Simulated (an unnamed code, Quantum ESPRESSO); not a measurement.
## Rb: heat capacity C_V against temperature, fitted and tested on a withheld row

This is not the structure that Rb takes at ambient pressure and room temperature (bcc); it is a model or a phase of other conditions.

System: Rb, 1 Rb in the cell, space group Fm-3m. Cell as run: a = 4.799, b = 4.799, c = 4.799 Å, angles 60.0, 60.0, 60.0°, 1 atoms.

Method: DFT LDA, scalar-relativistic, plane waves, PseudoDojo norm-conserving pseudopotentials (Quantum ESPRESSO 7.5). Settings shared by all rows: cutoff 42 Ry, 8×8×8 k-mesh, Gaussian occupations, smearing width 0.02 Ry, 2×2×2 q-mesh, acoustic sum rule “crystal”, DOS mesh 11×11×11. λ is 0.13 by Gaussian broadening on the dense mesh and 0.17 by the unnamed code's sums without a broadening; neither is converged in the meshes. These are harmonic frequencies at zero temperature: anharmonic shifts and linewidths and thermal expansion are left out. The structure comes from a database and need not be the phase that is stable at ambient conditions. The cutoff lies under the value recommended for these files.

Harmonic thermodynamic functions per atom, summed over the density of states scaled to three modes an atom; melting is ignored.

Results; the value marked ? is withheld:

| temperature (K) | heat capacity C_V (J/mol-atom/K) |
| --- | --- |
| 0 | 0.00 |
| 50 | 22.90 |
| 100 | 24.41 |
| 200 | ? |
| 300 | 24.89 |
| 400 | 24.91 |
| 500 | 24.92 |
| 600 | 24.93 |
| 700 | 24.94 |
| 800 | 24.94 |
| 900 | 24.94 |
| 1000 | 24.94 |

What heat capacity C_V should the row at temperature = 200 K hold? Fit a suitable law to the other rows.

**Law.** At high temperature the harmonic heat capacity approaches 3R as C_V = 3R (1 − Θ²/20T² + b/T⁴), a parabola in 1/T², with Θ the second-moment Debye temperature. Only rows above 0.85 × 3R are used. In symbols, C_V = c0 + c1 w + c2 w², w = 10⁴/T², with heat capacity C_V in J/mol-atom/K.

**Fit.** Least squares on 10 rows gives c0 = 24.9466, c1 = -0.54472 and c2 = 0.0082646.

| temperature (K) | w | computed | fit | computed − fit |
| --- | --- | --- | --- | --- |
| 50 | 4 | 22.90 | 22.900 | 0.000 |
| 100 | 1 | 24.41 | 24.410 | 0.000 |
| 300 | 0.11111 | 24.89 | 24.886 | 0.004 |
| 400 | 0.0625 | 24.91 | 24.913 | -0.003 |
| 500 | 0.04 | 24.92 | 24.925 | -0.005 |
| 600 | 0.027778 | 24.93 | 24.931 | -0.001 |
| 700 | 0.020408 | 24.94 | 24.935 | 0.005 |
| 800 | 0.015625 | 24.94 | 24.938 | 0.002 |
| 900 | 0.012346 | 24.94 | 24.940 | 0.000 |
| 1000 | 0.01 | 24.94 | 24.941 | -0.001 |

The intercept, 24.95, stands against 3R = 24.94 J/(mol K). From the linear term, Θ = √(−20 × 10⁴ c1 / c0) = 66.1 K.

**Prediction.** At temperature = 200 K, w = 0.25, so the law predicts 24.811 J/mol-atom/K. The computed value is 24.81 J/mol-atom/K, within one unit of its last digit of the prediction. The row lies between fitted rows, so this is an interpolation. The miss is of the size of the rounding of the printed values.

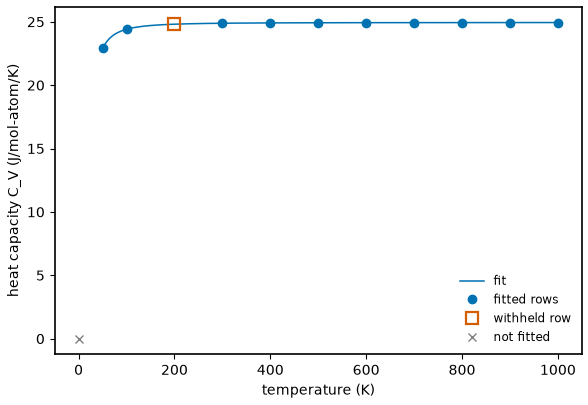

The rows, the fitted law and the withheld row.

Wall times in the study that this comes from, which may hold more runs than are used here (LDA, Rb, 1 atom, k-mesh 8×8×8, cutoff 42 Ry, q-mesh 2×2×2), on shared hosts:

| program | run | hardware | wall time |
| --- | --- | --- | --- |
| Quantum ESPRESSO's ph.x | phonons by linear response | 2 MPI ranks of Arm Neoverse V1 | 2.8 min |
| Quantum ESPRESSO's matdyn.x | phonon density of states, Eliashberg function | 1 thread of Arm Neoverse V1 | 1 s |

Each time is that of one step. Some steps read the files of earlier runs, which need not all be listed here.

[Hosts, paths, dates, database ids (printed as entryN), source tags and the programs' standing remarks are cut or masked in the printed files.]
